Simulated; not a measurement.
# Magnetic state of MnPd from several starts

Wanted: the moments of MnPd and the energy of each order that was tried.

Calculated with an electronic-structure code; LDA; plane-wave spin-polarised DFT, collinear, default PAW files, self-consistent single point.

## (1) Starting point

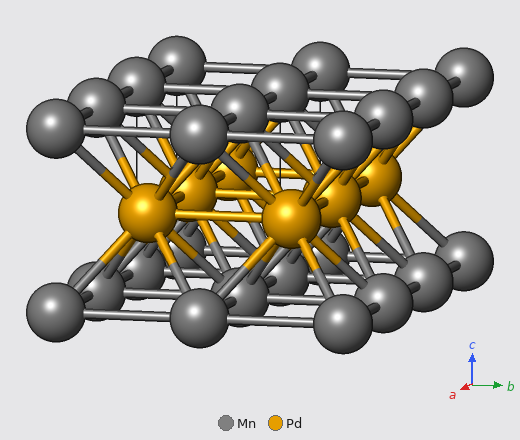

The cell as given, slightly off an axis (manganese grey, palladium orange). 3×2×1 cells are drawn. Some periodic images of atoms are drawn too.

## (2) Order 1, typed as ferro +

The first start has every moment pointing the same way.

Contents of input.yaml:

```yaml
crystal:
  lattice:
    - [2.877, 0.0, 0.0]
    - [0.0, 2.877, 0.0]
    - [0.0, 0.0, 3.585]
  atoms:
    - { symbol: Mn, position: [0.0, 0.0, 0.0], spin: 3.5 }
    - { symbol: Pd, position: [0.5, 0.5, 0.5] }
magnetization:
  spin_polarized: true
kpoints:
  mp_grid: { grid: [14, 14, 10] }
hamiltonian:
  xc: lda
scf:
  occupations: { method: fermi_dirac, width: 0.15 }
  lower_state_search: "off"
checkpoint:
  write: ground.run
  compress: false
  write_wavefunctions: false
  write_every: 100000
output:
  write_density: true
  write_potential: true
  elf: true
  volumetric_format: npy
```

Command:

```sh
> dft run input.yaml --threads 2 --pin off --max-ram 5120MiB --backend cpu --events-out ev --progress --plain --runs-dir out
```

Numbers of over 12 decimals in the logs are rounded to 6 here.

The log of the run:

```text
Engine: dft, aarch64-unknown-linux-gnu
Pseudopotentials: kind: paw
Pseudopotential: Mn, paw, valence charge 15, recommended cutoff 420 eV (normal), Mn.paw
Pseudopotential: Pd, paw, valence charge 18, recommended cutoff 420 eV (normal), Pd.paw
Functional definition: SPW92
  exchange = slater_x
  correlation = pw_c
Crystal: 2 atoms, lattice volume = 29.674 Å³
Basis set: ecut = 420 eV, 575 PW (Γ)
Bands: 23, of which v1, the nominal top of the filled ones, is band 17 counted from 1 (16 counted from 0)
Symmetry: 16 space group operations
Space group: P4/mmm (ITA 123), of the structure as read, at distance tolerance 3.1e-5 Å
Magnetic group: BNS 123.339 (UNI 999), of the structure as read, at distance tolerance 3.1e-5 Å
k-points: 216 of 1960
Non-local potential: Mn, projectors of the file, l = 0: 3, l = 1: 2, l = 2: 3, l = 3: 1
Non-local potential: Pd, projectors of the file, l = 0: 2, l = 1: 2, l = 2: 2, l = 3: 1
PAW form: soft (Blöchl's): semilocal exchange-correlation on the pseudo side does not see the compensation charge
PAW frozen core: Mn, regenerated for the run's functional, and the local potential with it (the file was generated under x = pbe(κ = 0.804, μ = 0.219515), c = pbe(β = 0.066725))
PAW frozen core: Pd, regenerated for the run's functional, and the local potential with it (the file was generated under x = pbe(κ = 0.804, μ = 0.219515), c = pbe(β = 0.066725))
PAW one-centre angular grid: Mn, 590 points (default); XC on 64 Gauss nodes
PAW one-centre angular grid: Pd, 590 points (default); XC on 64 Gauss nodes
Initial density: superposition of atomic densities (chi_scale 0.1, normalization cell)
Starting moments: Σ|m| = 3.5 μB on 1 of 2 sites
Initial wavefunctions: pseudopotential atomic-orbital guess
Functional: x = slater, c = lda
SCF iter   1: F=—  HF=-10693.719112 eV  |F-HF|=—  |Δ(HF+E_count)|=         —  Δρ=3.66e-1 (↑2.04e-1 ↓3.66e-1)  dr2=1.34e2  dr2_m=3.89e0  M=1.449 μB ∫|m|=1.541 μB  β_m=0.30  ethr=3.10e-3  ⟨swp⟩=4.6  Hψ=37212  notcnv=0
preconditioner: auto → none  [metal: Δε(μ)=0.012 eV  Ē_g=8.370 eV  σ=0.150 eV  W_gap=0.02  n_scr=6 (ndim 8)  ℏωp=28.1 eV  f_vac=0.000  D(μ)=3.19/eV (n_scr^D=40)  sad-step TF]
SCF iter   2: F=—  HF=-10689.088541 eV  |F-HF|=—  |Δ(HF+E_count)|=    4.63e0  Δρ=2.22e-1 (↑2.22e-1 ↓1.08e-1)  dr2=2.83e1  dr2_m=1.02e0  M=2.819 μB ∫|m|=2.844 μB  β_m=0.30  ethr=3.10e-3  ⟨swp⟩=4.0  Hψ=26671  notcnv=0  defer=23
SCF iter   3: F=—  HF=-10685.737735 eV  |F-HF|=—  |Δ(HF+E_count)|=    3.35e0  Δρ=5.93e-2 (↑4.15e-2 ↓5.93e-2)  dr2=1.78e0  dr2_m=2.77e-1  M=3.988 μB ∫|m|=4.003 μB  β_m=0.30  ethr=3.10e-3  ⟨swp⟩=3.6  Hψ=25306  notcnv=0  defer=17
SCF iter   4: F=—  HF=-10685.598419 eV  |F-HF|=—  |Δ(HF+E_count)|=   1.39e-1  Δρ=3.95e-2 (↑2.54e-2 ↓3.95e-2)  dr2=3.48e-1  dr2_m=2.06e-1  M=4.052 μB ∫|m|=4.073 μB  β_m=0.30  ethr=3.10e-3  ⟨swp⟩=2.0  Hψ=15393  notcnv=0  defer=28
SCF iter   5: F=—  HF=-10685.600823 eV  |F-HF|=—  |Δ(HF+E_count)|=   2.40e-3  Δρ=2.41e-2 (↑2.40e-2 ↓2.41e-2)  dr2=1.06e-2  dr2_m=1.52e-1  M=4.093 μB ∫|m|=4.118 μB  β_m=0.30  ethr=1.06e-3  ⟨swp⟩=2.8  Hψ=17630  notcnv=0  defer=28
Mixer restart at iter 5: flushing history
spin-set hold released at iteration 5 (the charge has settled, or the pull on large starting moments outlasts its swing): the magnetisation degrees of freedom join the quasi-Newton model from the next iteration; the mixer history was flushed
SCF iter   6: F=—  HF=-10685.617078 eV  |F-HF|=—  |Δ(HF+E_count)|=   1.63e-2  Δρ=2.12e-2 (↑1.79e-2 ↓2.12e-2)  dr2=2.14e-2  dr2_m=1.01e-1  M=4.141 μB ∫|m|=4.168 μB  β_m=0.65  ethr=3.21e-5  ⟨swp⟩=2.0  Hψ=15681  notcnv=0  defer=28
SCF iter   7: F=—  HF=-10685.701000 eV  |F-HF|=—  |Δ(HF+E_count)|=   8.39e-2  Δρ=2.31e-2 (↑2.31e-2 ↓2.05e-2)  dr2=6.13e-1  dr2_m=2.25e-2  M=4.149 μB ∫|m|=4.186 μB  β_m=0.17  ethr=3.21e-5  ⟨swp⟩=2.1  Hψ=20039  notcnv=0  defer=28  recentre
SCF iter   8: F=—  HF=-10685.629178 eV  |F-HF|=—  |Δ(HF+E_count)|=   7.18e-2  Δρ=1.37e-2 (↑1.24e-2 ↓1.37e-2)  dr2=1.71e-3  dr2_m=4.57e-2  M=4.174 μB ∫|m|=4.205 μB  β_m=0.36  ethr=3.21e-5  ⟨swp⟩=2.0  Hψ=22277  notcnv=0  defer=31
SCF iter   9: F=—  HF=-10685.640711 eV  |F-HF|=—  |Δ(HF+E_count)|=   1.15e-2  Δρ=1.14e-3 (↑9.04e-4 ↓1.14e-3)  dr2=1.50e-4  dr2_m=1.96e-4  M=4.250 μB ∫|m|=4.290 μB  β_m=0.50  ethr=5.18e-6  ⟨swp⟩=2.0  Hψ=17769  notcnv=0  defer=31
SCF iter  10: F=—  HF=-10685.640808 eV  |F-HF|=—  |Δ(HF+E_count)|=   9.75e-5  Δρ=5.38e-4 (↑5.38e-4 ↓3.42e-4)  dr2=3.89e-5  dr2_m=4.24e-5  M=4.246 μB ∫|m|=4.287 μB  β_m=0.75  ethr=4.54e-7  ⟨swp⟩=2.7  Hψ=16288  notcnv=0  defer=31
SCF iter  11: F=—  HF=-10685.640830 eV  |F-HF|=—  |Δ(HF+E_count)|=   2.14e-5  Δρ=1.24e-4 (↑1.24e-4 ↓9.97e-5)  dr2=3.03e-6  dr2_m=3.03e-6  M=4.248 μB ∫|m|=4.288 μB  β_m=0.73  ethr=1.18e-7  ⟨swp⟩=2.6  Hψ=15447  notcnv=0  defer=31
iter 12 did not close the SCF: its close was put off for a magnetic moment that had not settled (scf_convergence_deferred on its scf_iter line)
SCF iter  12: F=-10685.640830 eV  HF=-10685.640830 eV  |F-HF|=4.18e-8  |Δ(HF+E_count)|=   8.17e-8  Δρ=1.95e-5 (↑1.38e-5 ↓1.95e-5)  dr2=7.43e-8  dr2_m=6.46e-8  M=4.247 μB ∫|m|=4.288 μB  β_m=0.76  ethr=3.03e-10  ⟨swp⟩=2.9  Hψ=34544  notcnv=0
iter 13 met the thresholds in force, and the SCF goes on: an eigenvalue changes by 1.21 meV, over its tolerance of 0.50 meV (output.eigenvalues, Limitations)
SCF iter  13: F=-10685.640830 eV  HF=-10685.640830 eV  |F-HF|=6.85e-8  |Δ(HF+E_count)|=   8.37e-9  Δρ=1.28e-5 (↑2.77e-6 ↓1.28e-5)  dr2=7.76e-8  dr2_m=1.10e-8  M=4.247 μB ∫|m|=4.288 μB  β_m=0.86  ethr=2.25e-10  ⟨swp⟩=1.0  Hψ=26850  notcnv=0
SCF iter  14: F=-10685.640830 eV  HF=-10685.640830 eV  |F-HF|=3.60e-9  |Δ(HF+E_count)|=   6.51e-9  Δρ=2.00e-6 (↑2.00e-6 ↓1.66e-6)  dr2=3.93e-9  dr2_m=1.32e-10  M=4.247 μB ∫|m|=4.288 μB  ethr=2.25e-10  ⟨swp⟩=1.0  Hψ=21639  notcnv=0
SCF 1 converged in 14 iterations: F = -10685.640830 eV  dr2 = 3.93e-9
  greatest PAW one-centre occupation: 1.003 electrons in one spin orbital (limit 2), on the Mn atom at site 0 (counted from 0), in its partial waves of l = 1
SCF converged after 14 iterations
an eigenvalue changed by more than its tolerance at an iteration that met the thresholds in force, so the SCF went on 1 time: the last check found none over its tolerance
Magnetization: 4.2475 μB (18.6237 up, 14.3763 down)
Absolute magnetization: 4.2882 μB (∫|ρ↑−ρ↓|, with the PAW one-centre terms)
Spin contamination: 0.0767 ħ² per cell (⟨S²⟩ above its minimum at these occupations)
Per-site moments (μB) at R_I (Å): [(3.751704, 1.118447), (0.352888, 1.118447)]
Free energy (F): -10685.640830 eV
Harris-Foulkes:  -10685.640830 eV  (|F-HF|=3.60e-9)
Internal energy: -10685.541056 eV  (E = F + TS)
E sigma→0 (E₀):  -10685.590943 eV
Entropy (-TS):   -0.099774 eV (-49.887 meV/atom)
Fermi energy:    17.010009 eV
--- Per-component energies (eV) ---
  E_band       = -398.752445
  E_kinetic    = 814.244494
  E_local      = -3702.125125  (includes V_loc(G=0)·N_el)
  E_nonlocal   = 474.088386
  E_hartree    = 1502.441999
  E_xc         = -279.041902
  E_vxc        = -354.628524  (∫ρ·V_xc dr)
  E_paw        = -4868.325457  (= ΣΔE_a)
  E_vpaw       = -635.217680  (= ΣTr[D̂ρ^β])
  E_aug_tail   = 0.000185  (compensation charges beyond the density's cutoff)
  E_ewald      = -4627.888324
  E_core_change = 1.064687  (= ΣΔE_core)
  E_smearing   = -0.099774  (= −TS)
  E_closure    = -0.000000  (closes the sum)
  Σ components = -10685.640830   (vs F -10685.640830, Δ=0.00e0)
--- Band table (eV; the first three rows and the last of 432) ---
  k-point 0 ↑: bands = [... 13 lower, 14.6951, 14.8485, 15.6957, 16.3013, 16.5807, 16.5807, 20.7604, 27.2408, ... 2 higher]
  k-point 1 ↑: bands = [... 13 lower, 14.6254, 14.8802, 15.6562, 16.2639, 16.4697, 16.4697, 20.0846, 27.5035, ... 2 higher]
  k-point 2 ↑: bands = [... 13 lower, 14.4303, 14.9726, 15.5435, 16.1568, 16.1746, 16.1746, 18.6482, 28.2501, ... 2 higher]
  k-point 215 ↓: bands = [... 13 lower, 16.4486, 16.4486, 16.5267, 19.0203, 19.8098, 25.1885, 25.1885, 25.2317, ... 2 higher]
```

Elapsed: 15 s, on 2 threads of Arm Neoverse V1, shared host; peak memory 0.47 GiB.

Site moment by atom:

```
atom  site moment (μB)
 Mn1              3.75
 Pd2              0.35
```

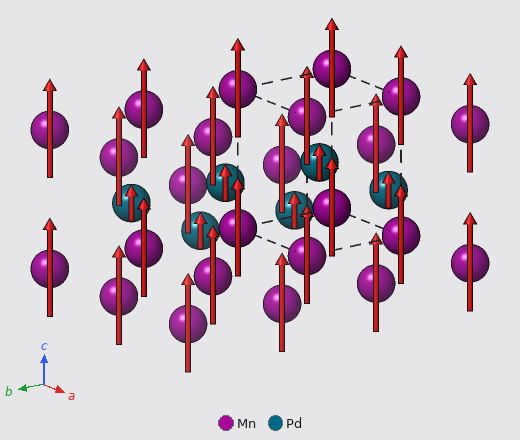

Site moment as arrows, the longest 3.75 μB. Up and down stand for the sign. Arrows give size and sign along the axis of quantisation, drawn up and down the page. Each arrow also spans its atom, so small moments look longer than they are. 2×3×1 cells are drawn. Some periodic images of atoms are drawn too.

The run ends ferromagnetic, with moments up to 3.75 μB.

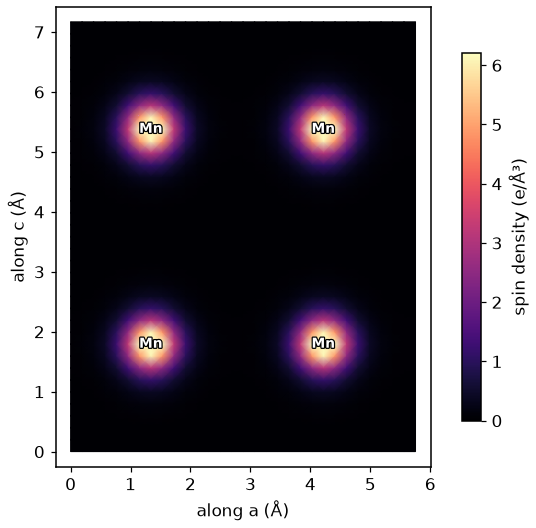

Spin density in the ac plane at fractional y = 0.000, with atoms of Mn within 0.2 Å of it. The map starts off the cell's origin, so that atoms lie inside it.

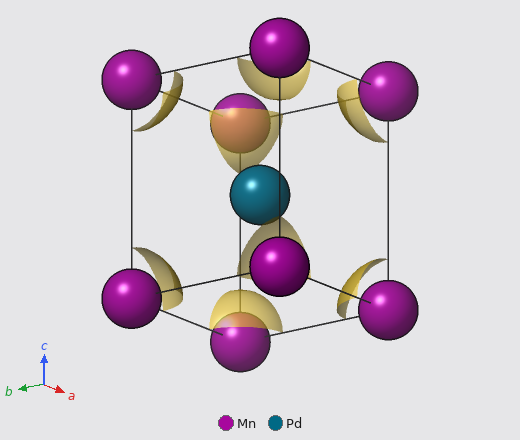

Surface of spin density = 0.34 e/Å³, which holds about 70 % of the integral of its size.

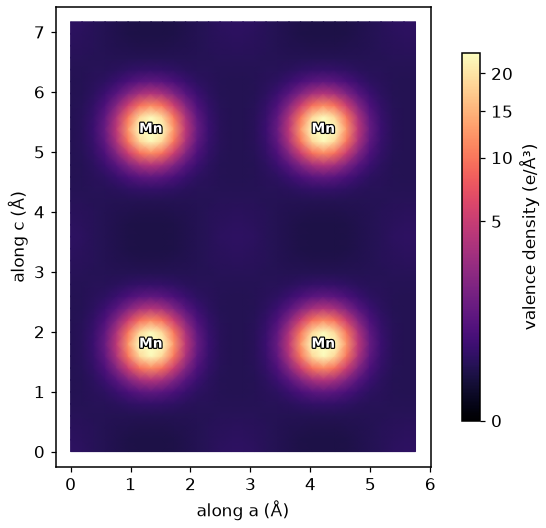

Valence density in the ac plane at fractional y = 0.000, with atoms of Mn within 0.2 Å of it. It is the smooth field of the valence electrons, not physical close to the nuclei. The map starts off the cell's origin, so that atoms lie inside it. The colour scale is stretched toward low values.

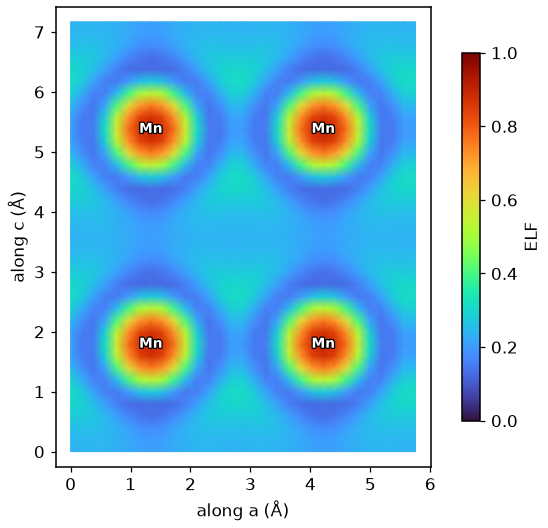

ELF in the ac plane at fractional y = 0.000, with atoms of Mn within 0.2 Å of it. It is the smooth field of the valence electrons, not physical close to the nuclei. The map starts off the cell's origin, so that atoms lie inside it.

## (3) Start 2: antiferro q=(1/2,1/2,0) +−

Wavevectors q are in fractions of the reciprocal vectors of the first cell as typed.

Now an order with opposed moments, at the same cutoff and smearing.

This order needs a doubled cell of 4 atoms.

input.yaml, the sections that differ from step 2:

```yaml
crystal:
  lattice:
    - [5.754, 0.0, 0.0]
    - [2.877, 2.877, 0.0]
    - [0.0, 0.0, 3.585]
  atoms:
    - { symbol: Mn, position: [0.0, 0.0, 0.0], spin: 3.5 }
    - { symbol: Mn, position: [0.5, 0.0, 0.0], spin: -3.5 }
    - { symbol: Pd, position: [0.0, 0.5, 0.5] }
    - { symbol: Pd, position: [0.5, 0.5, 0.5] }
kpoints:
  mp_grid: { grid: [7, 14, 10] }
# magnetization, hamiltonian, scf, checkpoint: as in step 2
# output: removed
```

The log of the run:

```text
band count auto-derived: 45 (N_el = 66.0; filled up to band 33; 44 by the electrons, moments and atoms)
[...]
Crystal: 4 atoms, lattice volume = 59.347 Å³
Basis set: ecut = 420 eV, 1163 PW (Γ)
Bands: 45, of which v1, the nominal top of the filled ones, is band 33 counted from 1 (32 counted from 0)
Symmetry: 16 space group operations
[...]
k-points: 120 of 980
[...]
Starting moments: Σ|m| = 7 μB on 2 of 4 sites
Starting magnetic order: antiferromagnet; a translation exchanges its spin sublattices: spin-degenerate at every k-point
[...]
SCF iter   1: F=—  HF=-21387.260927 eV  |F-HF|=—  |Δ(HF+E_count)|=         —  Δρ=3.02e-1 (↑3.02e-1 ↓3.02e-1)  dr2=2.74e2  dr2_m=8.65e0  M=0.000 μB ∫|m|=2.940 μB  β_m=0.30  ethr=3.10e-3  ⟨swp⟩=5.3  Hψ=17636  notcnv=0  defer=99
[...]
spin=Collinear: Kerker preconditioning applied to the charge; magnetization (m = ρ↑ − ρ↓) channel mixes plain (no charge-response kernel on spin).
SCF iter   2: F=—  HF=-21379.548045 eV  |F-HF|=—  |Δ(HF+E_count)|=    7.71e0  Δρ=1.74e-1 (↑1.74e-1 ↓1.74e-1)  dr2=5.77e1  dr2_m=1.53e0  M=0.000 μB ∫|m|=5.982 μB  β_m=0.30  ethr=3.10e-3  ⟨swp⟩=4.0  Hψ=14234  notcnv=0  defer=145
[...]
SCF iter  12: F=-21371.807989 eV  HF=-21371.807989 eV  |F-HF|=4.73e-9  |Δ(HF+E_count)|=   1.40e-9  Δρ=1.91e-6 (↑1.91e-6 ↓1.91e-6)  dr2=5.62e-9  dr2_m=8.47e-10  M=0.000 μB ∫|m|=7.893 μB  ethr=1.01e-10  ⟨swp⟩=1.0  Hψ=11127  notcnv=0
SCF 1 converged in 12 iterations: F = -21371.807989 eV  dr2 = 5.62e-9
[...]
SCF converged after 12 iterations
[...]
Magnetization: 0.0000 μB (33.0000 up, 33.0000 down)
Absolute magnetization: 7.8988 μB (∫|ρ↑−ρ↓|, with the PAW one-centre terms)
[...]
Per-site moments (μB) at R_I (Å): [(3.703871, 1.118447), (-3.703871, 1.118447), (-5.0338066256762835e-17, 1.118447), (-1.3658880340485096e-16, 1.118447)]
Free energy (F): -21371.807989 eV
[...]
Internal energy: -21371.706207 eV  (E = F + TS)
E sigma→0 (E₀):  -21371.757098 eV
Entropy (-TS):   -0.101782 eV (-25.445 meV/atom)
Fermi energy:    17.269076 eV
[...]
```

Elapsed: 14 s, on 2 threads; peak memory 0.61 GiB.

Site moment by atom:

```
atom  site moment (μB)
 Mn1              3.70
 Mn2             -3.70
 Pd3              0.00
 Pd4              0.00
```

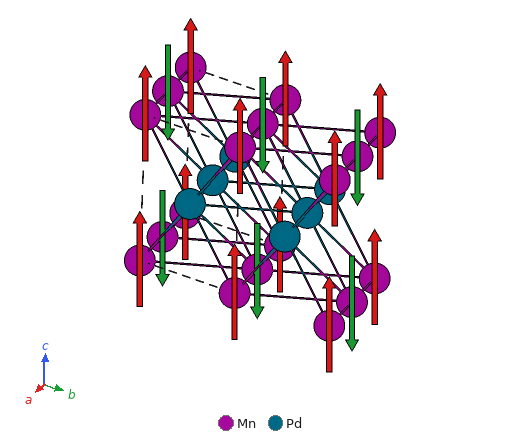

Site moment as arrows, the longest 3.70 μB. Up and down stand for the sign. Arrows give size and sign along the axis of quantisation, drawn up and down the page. The two directions have two colours. 1×2×1 cells are drawn. Some periodic images of atoms are drawn too.

The run ends antiferromagnetic, with moments up to 3.70 μB, 132 meV an atom below the first run in free energy.

## (4) Run 3 (antiferro q=(0,1/2,1/2) +−)

The density is converged from the given moments; the state reached depends on that start.

The cell is doubled to 4 atoms to hold this order.

This run holds the same structure in another cell (a 5.754 → 2.877 Å, b 4.069 → 5.754 Å, c 3.585 → 4.597 Å, α 90.0 → 51.3°, γ 45.0 → 90.0°).

input.yaml, the sections that differ from step 3:

```yaml
crystal:
  lattice:
    - [2.877, 0.0, 0.0]
    - [0.0, 5.754, 0.0]
    - [0.0, 2.877, 3.585]
  atoms:
    - { symbol: Mn, position: [0.0, 0.0, 0.0], spin: 3.5 }
    - { symbol: Mn, position: [0.0, 0.5, 0.0], spin: -3.5 }
    - { symbol: Pd, position: [0.5, 0.0, 0.5] }
    - { symbol: Pd, position: [0.5, 0.5, 0.5] }
kpoints:
  mp_grid: { grid: [13, 10, 10] }
# magnetization, hamiltonian, scf, checkpoint: as in step 3
```

The log of the run:

```text
[...]
Crystal: 4 atoms, lattice volume = 59.347 Å³
Basis set: ecut = 420 eV, 1155 PW (Γ)
Bands: 45, of which v1, the nominal top of the filled ones, is band 33 counted from 1 (32 counted from 0)
Symmetry: 8 space group operations
[...]
k-points: 217 of 1300
[...]
Starting moments: Σ|m| = 7 μB on 2 of 4 sites
[...]
Absolute magnetization: 7.9112 μB (∫|ρ↑−ρ↓|, with the PAW one-centre terms)
[...]
Per-site moments (μB) at R_I (Å): [(3.692741, 1.118447), (-3.692741, 1.118447), (2.0377832771809414e-16, 1.118447), (-7.130885383411918e-17, 1.118447)]
Free energy (F): -21371.354294 eV
[...]
Internal energy: -21371.123766 eV  (E = F + TS)
E sigma→0 (E₀):  -21371.239030 eV
Entropy (-TS):   -0.230529 eV (-57.632 meV/atom)
Fermi energy:    17.117634 eV
[...]
[key lines of the parts left out:]
SCF converged after 12 iterations
Magnetization: 0.0000 μB (33.0000 up, 33.0000 down)
```

Elapsed: 21 s, on 2 threads; peak memory 0.82 GiB; 40 s of CPU time.

Site moment by atom:

```
atom  site moment (μB)
 Mn1              3.69
 Mn2             -3.69
 Pd3              0.00
 Pd4              0.00
```

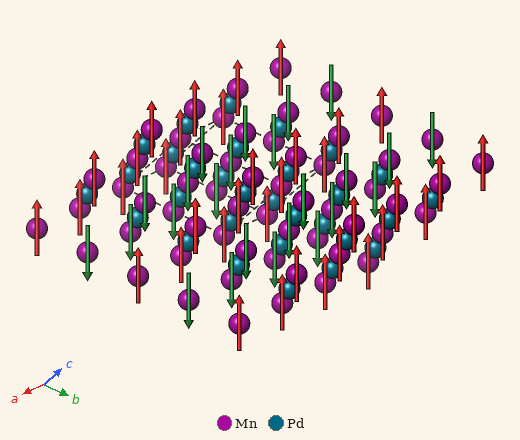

Site moment as arrows, the longest 3.69 μB. Up and down stand for the sign. Arrows give size and sign along the axis of quantisation, drawn up and down the page. The two directions have two colours. 3×2×2 cells are drawn. Some periodic images of atoms are drawn too.

The run ends antiferromagnetic, with moments up to 3.69 μB, 18.2 meV an atom below the first run in free energy.

## (5) Start 4: antiferro q=(0,0,1/2) +−

A self-consistent run from these starting moments shows which magnetic state they lead to.

This order needs a doubled cell of 4 atoms.

This run holds the same structure in another cell (b 5.754 → 2.877 Å, c 4.597 → 7.170 Å, α 51.3 → 90.0°).

input.yaml, the sections that differ from step 4:

```yaml
crystal:
  lattice:
    - [2.877, 0.0, 0.0]
    - [0.0, 2.877, 0.0]
    - [0.0, 0.0, 7.17]
  atoms:
    - { symbol: Mn, position: [0.0, 0.0, 0.0], spin: 3.5 }
    - { symbol: Mn, position: [0.0, 0.0, 0.5], spin: -3.5 }
    - { symbol: Pd, position: [0.5, 0.5, 0.25] }
    - { symbol: Pd, position: [0.5, 0.5, 0.75] }
kpoints:
  mp_grid: { grid: [14, 14, 5] }
# magnetization, hamiltonian, scf, checkpoint: as in step 4
```

The log of the run:

```text
[...]
Crystal: 4 atoms, lattice volume = 59.347 Å³
Basis set: ecut = 420 eV, 1155 PW (Γ)
Bands: 45, of which v1, the nominal top of the filled ones, is band 33 counted from 1 (32 counted from 0)
Symmetry: 16 space group operations
[...]
k-points: 108 of 980
[...]
Starting moments: Σ|m| = 7 μB on 2 of 4 sites
[...]
Absolute magnetization: 7.9790 μB (∫|ρ↑−ρ↓|, with the PAW one-centre terms)
[...]
Per-site moments (μB) at R_I (Å): [(3.723388, 1.118447), (-3.723388, 1.118447), (-5.874778641356763e-17, 1.118447), (7.61032167249009e-17, 1.118447)]
Free energy (F): -21371.277104 eV
[...]
Internal energy: -21371.042793 eV  (E = F + TS)
E sigma→0 (E₀):  -21371.159948 eV
Entropy (-TS):   -0.234312 eV (-58.578 meV/atom)
Fermi energy:    17.041034 eV
[...]
[key lines of the parts left out:]
SCF converged after 12 iterations
Magnetization: 0.0000 μB (33.0000 up, 33.0000 down)
```

The job ended after 10 s (2 threads; peak memory 0.57 GiB).

The run ends antiferromagnetic, with moments up to 3.72 μB, 1.14 meV an atom above the first run in free energy.

[end of part 1 of 2]

[Logs and program files are shortened in this print: banners, set-up blocks, solver, clock and traceback lines can be left out without a mark of their own.]

[Logs are printed without paths, hosts, clocks, repeated set-up lines and the standing remarks that a program may print on its own settings, such as how far it seeks lower states.]

[Hosts, paths, dates, database ids (printed as entryN), source tags and the programs' standing remarks are cut or masked in the printed files.]

[Where a cell is said to come from a database of computed structures, the database is the Materials Project.]
